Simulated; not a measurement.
# ScPt₃: what Al Kα photoemission sees of the valence band

ScPt₃, cubic, space group Pm3̄m (No. 221), a = 3.958 Å. An LDA calculation by the program (a plane-wave cutoff of 420 eV and 8 × 8 × 8 k-points); the density of states was taken on 12 × 12 × 12 k-points. Each shell's density of states is weighted with its atomic cross section and its angular factor (linearly polarised light, analyser at 10°) and broadened (Gaussian of 0.45 eV, Lorentzian of 0.1 eV growing by 0.08 eV per eV of depth).

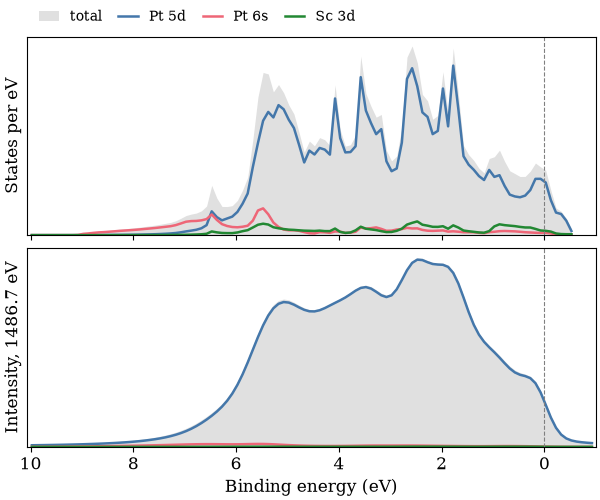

Of the filled states in the plot 81 % are Pt 5d, but they give 98 % of the intensity that these states yield at 1486.7 eV, since their cross section per electron is the larger one. In the plot the spectrum peaks at 2.5 eV (Pt 5d, 99 %), 3.5 eV (Pt 5d, 99 %) and 5.1 eV (Pt 5d, 98 %).

Kohn–Sham levels stand in for ionisation energies here, which is an approximation. Spin–orbit coupling is left out; with Pt it would split and shift some states.

Cost of the run (SCF, states at listed k-points, bands and DOS, LDA, ScPt3, 4 atoms, k-mesh 8×8×8, cutoff 420 eV, dense mesh 12×12×12): 10 s of wall time on 2 threads of Arm Neoverse V2, shared host.
